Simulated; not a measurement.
# Atoms in SrCo₂As₂

SrCo₂As₂ (space group I4/mmm, No. 139); a = 3.971 Å and c = 11.637 Å. Cell and atoms were relaxed with PBE.

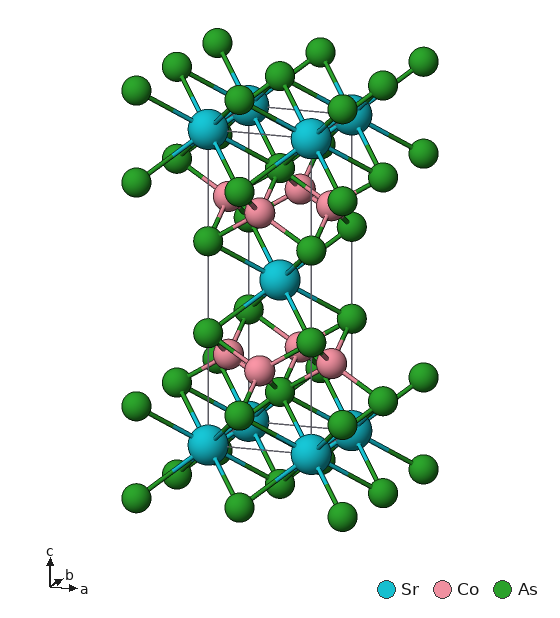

The frame is the conventional cell. Atoms beyond the cell are drawn where they complete the neighbours of those inside.

**By how many As atoms is Sr surrounded, and in which shape?** Eight As, at the corners of a distorted cube, 3.28 Å away.

**By how many As atoms is Co surrounded, and in which shape?** Four As, at the corners of a distorted tetrahedron, 2.33 Å away.

**And seen from As: to which atoms is it bound?** To four Co and four Sr.

Run time: 2.1 min on 4 threads of Arm Neoverse V1, shared host (cell relaxation, PBE, spin-polarised, SrCo2As2, 5 atoms, k-mesh 10×10×10, cutoff 420 eV).
